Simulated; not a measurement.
## Single-point calculation, with input and output: AlN

System: AlN (P6₃mc, 4 atoms in the cell).
Method: DFT, LDA, plane waves, PAW, no spin polarisation.

The structure derives from a Materials Project entry. Figures and captions count atoms from 1; the log counts them from 0 in places.

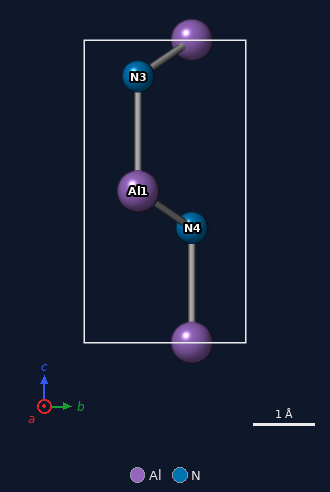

Figure 1. The input geometry (ball-and-stick view of the cell of the calculation, along the a axis; atoms are numbered from 1 in the order of the input).

### Results in brief

- outcome: converged
- space group (tolerance 0.01 Å): P6₃mc (186)
- electrons treated: 16
- free energy: −1779.7029 eV
- Fermi energy: 9.458 eV
- gap on the k-point mesh: 4.62 eV
- pressure: 3.11 GPa
- largest force (length of the vector): 0.002 eV/Å
- hardware: 8 threads of Intel Xeon @ 2.10GHz (Emerald Rapids), 189 GiB of memory available, shared host
- wall time: 3 s (CPU time 3.9 s)
- peak memory: 0.36 GiB

### Remarks

Settings chosen away from the usual ones: basis.xc_grid set to 2.

### The input
```yaml
crystal:
  lattice:
    - [3.0592956146, 0.0, 0.0]
    - [-1.5296478073, 2.6494277199, 0.0]
    - [0.0, 0.0, 4.9711789546]
  atoms:
    - { symbol: Al, position: [0.6666666667, 0.3333333333, 0.5004023236] }
    - { symbol: Al, position: [0.3333333333, 0.6666666667, 1.0004023236] }
    - { symbol: "N", position: [0.6666666667, 0.3333333333, 0.8795976764] }
    - { symbol: "N", position: [0.3333333333, 0.6666666667, 0.3795976764] }
basis:
  ecutwfc: 420
  xc_grid: 2
kpoints:
  mp_grid: { grid: [9, 9, 6] }
hamiltonian:
  xc: lda
scf:
  occupations: { method: gaussian, width: 0.02 }
output:
  forces: true
  eigenvalues: true
  stress: true
```

Command:
```bash
dft run input.yaml --threads 8 --pin off --max-ram 20480MiB --backend cpu --events-out ev --progress --plain --runs-dir out
```

### Output
```
Engine: dft, x86_64-unknown-linux-gnu
Pseudopotentials: kind: paw
Pseudopotential: Al, paw, valence charge 3, recommended cutoff 420 eV (normal), Al.paw
Pseudopotential: N, paw, valence charge 5, recommended cutoff 420 eV (normal), N.paw
Functional definition: SPW92
  exchange = slater_x
  correlation = pw_c
Crystal: 4 atoms, lattice volume = 40.293 Å³
Basis set: ecut = 420 eV, 785 PW (Γ), exchange–correlation on 48×48×72 points (8 copies of the dense FFT grid, shifted against one another)
Bands: 12, of which v1, the nominal top of the filled ones, is band 8 counted from 1 (7 counted from 0)
Symmetry: 12 space group operations
Space group: P63mc (ITA 186), of the structure as read, at distance tolerance 3.4e-5 Å
k-points: 48 of 486 (time reversal used)
Non-local potential: Al, projectors of the file, l = 0: 2, l = 1: 2, l = 2: 1
Non-local potential: N, projectors of the file, l = 0: 2, l = 1: 2, l = 2: 1
PAW form: soft (Blöchl's): semilocal exchange-correlation on the pseudo side does not see the compensation charge
PAW frozen core: Al, regenerated for the run's functional, and the local potential with it (the file was generated under x = pbe(κ = 0.804, μ = 0.2195149727645171), c = pbe(β = 0.06672455060314922))
PAW frozen core: N, regenerated for the run's functional, and the local potential with it (the file was generated under x = pbe(κ = 0.804, μ = 0.2195149727645171), c = pbe(β = 0.06672455060314922))
PAW one-centre angular grid: Al, 110 points (default); XC on 64 Gauss nodes
PAW one-centre angular grid: N, 110 points (default); XC on 64 Gauss nodes
Initial density: superposition of atomic densities (neutral atoms: chi_scale 0, normalization atom), corrected by the library's trained network
Initial wavefunctions: pseudopotential atomic-orbital guess
Functional: x = slater, c = lda
SCF iter   1: F=—  HF=-1779.715987 eV  |F-HF|=—  |Δ(HF+E_count)|=         —  Δρ=9.54e-3  dr2=4.14e-2  ethr=1.77e-3  ⟨swp⟩=6.3  Hψ=3986  notcnv=0
preconditioner: auto → none  [insulator: Δε(μ)=4.540 eV  Ē_g=13.179 eV  σ=0.020 eV  W_gap=1.00  n_scr=2 (ndim 8)  ℏωp=23.4 eV  f_vac=0.000  D(μ)=0.00/eV (n_scr^D=0)  ε∞_Penn≈4.2]
SCF iter   2: F=—  HF=-1779.703572 eV  |F-HF|=—  |Δ(HF+E_count)|=   1.24e-2  Δρ=2.58e-3  dr2=1.46e-3  ethr=2.59e-4  ⟨swp⟩=3.0  Hψ=1393  notcnv=0
SCF iter   3: F=—  HF=-1779.703006 eV  |F-HF|=—  |Δ(HF+E_count)|=   5.66e-4  Δρ=8.73e-4  dr2=1.33e-4  ethr=9.15e-6  ⟨swp⟩=1.6  Hψ=693  notcnv=0
SCF iter   4: F=—  HF=-1779.702948 eV  |F-HF|=—  |Δ(HF+E_count)|=   5.83e-5  Δρ=2.63e-5  dr2=1.22e-7  ethr=8.32e-7  ⟨swp⟩=2.0  Hψ=909  notcnv=0
SCF iter   5: F=—  HF=-1779.702948 eV  |F-HF|=—  |Δ(HF+E_count)|=   1.89e-7  Δρ=5.35e-6  dr2=6.99e-9  ethr=7.61e-10  ⟨swp⟩=2.0  Hψ=959  notcnv=0
SCF iter   6: F=-1779.702948 eV  HF=-1779.702948 eV  |F-HF|=3.64e-12  |Δ(HF+E_count)|=   2.07e-9  Δρ=5.38e-7  dr2=5.87e-11  ethr=4.37e-11  ⟨swp⟩=2.0  Hψ=1795  notcnv=0
SCF 1 converged in 6 iterations: F = -1779.702948 eV  dr2 = 5.87e-11
  greatest PAW one-centre occupation: 0.783 electrons in one spin orbital (limit 2), on the N atom at site 3 (counted from 0), in its partial waves of l = 0
```

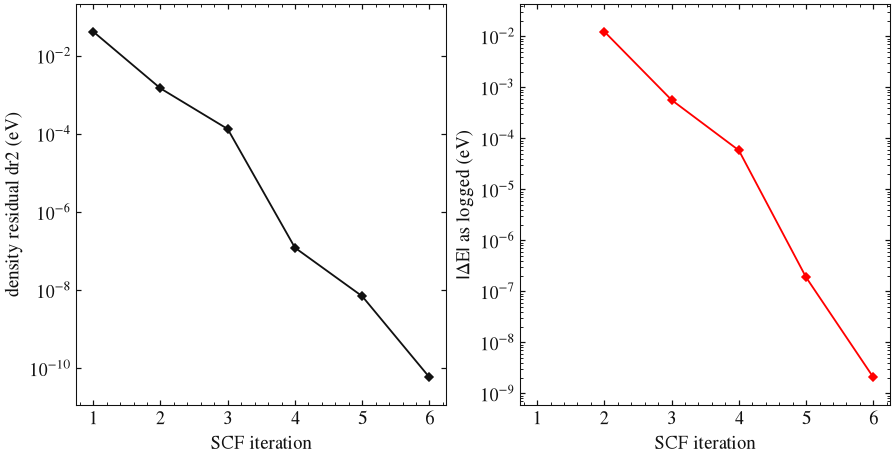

Figure 2. Convergence of the self-consistent field: density residual dr2 and size of the energy change against the SCF iteration. The residual falls at every step.

```
SCF converged after 6 iterations
Free energy (F): -1779.702948 eV
Harris-Foulkes:  -1779.702948 eV  (|F-HF|=3.64e-12)
Internal energy: -1779.702948 eV  (E = F + TS)
E sigma→0 (E₀):  -1779.702948 eV
Fermi energy:    9.458378 eV
--- Per-component energies (eV) ---
  E_band       = 31.367175
  E_kinetic    = 320.774934
  E_local      = -442.676241  (includes V_loc(G=0)·N_el)
  E_nonlocal   = 115.605499
  E_hartree    = 151.837483
  E_xc         = -202.044260
  E_vxc        = -216.235758  (∫ρ·V_xc dr)
  E_paw        = -1124.446126  (= ΣΔE_a)
  E_vpaw       = -49.776464  (= ΣTr[D̂ρ^β])
  E_aug_tail   = 0.000182  (compensation charges beyond the density's cutoff)
  E_ewald      = -599.025939
  E_core_change = 0.271521  (= ΣΔE_core)
  E_smearing   = -0.000000  (= −TS)
  E_closure    = -0.000000  (closes the sum)
  Σ components = -1779.702948   (vs F -1779.702948, Δ=0.00e0)
--- Forces (eV/Å), atoms counted from 1 ---
  atom   1  Al     0.00000000     0.00000000     0.00234236
  atom   2  Al     0.00000000    -0.00000000     0.00234236
  atom   3  N      0.00000000    -0.00000000    -0.00234329
  atom   4  N     -0.00000000     0.00000000    -0.00234329
  max |Σ_I F_I| component: 1.85e-6 eV/Å
--- Stress (GPa, compression-positive) ---
        4.682327       0.000000       0.000000
        0.000000       4.682327       0.000000
        0.000000       0.000000      -0.024698
  P = ⅓ Tr σ = 3.1133 GPa (31.133 kbar)
--- Band table (eV; the first three rows and the last of 48) ---
  k-point 0: bands = ["-7.9972", "-5.7340", "0.9901", "6.4381", "6.4381", "7.0567", "7.0567", "7.1497", "11.7671", "14.2467", "17.9067", "18.6082"]
  k-point 1: bands = ["-7.8871", "-5.9588", "1.3832", "6.4774", "6.4774", "6.5534", "7.0133", "7.0133", "12.2469", "14.3113", "17.7348", "18.5786"]
  k-point 2: bands = ["-7.5674", "-6.4860", "2.4032", "5.2474", "6.5863", "6.5863", "6.8952", "6.8952", "13.1949", "14.3629", "17.4585", "18.4142"]
  k-point 47: bands = ["-5.2181", "-5.2181", "2.3110", "2.3110", "3.2155", "3.2155", "6.3686", "6.3686", "14.5692", "14.5692", "15.0991", "15.0991"]
```

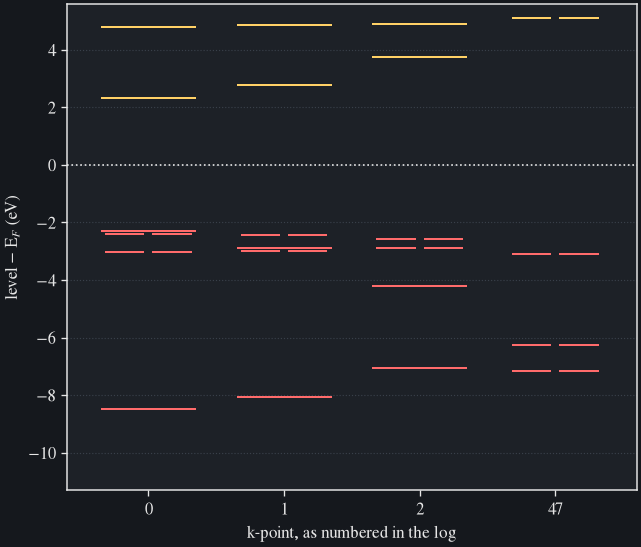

Figure 3. Kohn–Sham levels near the Fermi level (dotted) at the few k-points that the log prints; levels within 0.02 eV of each other stand side by side. Among these points the highest filled and lowest empty levels are 4.62 eV apart, which is the gap on the mesh.
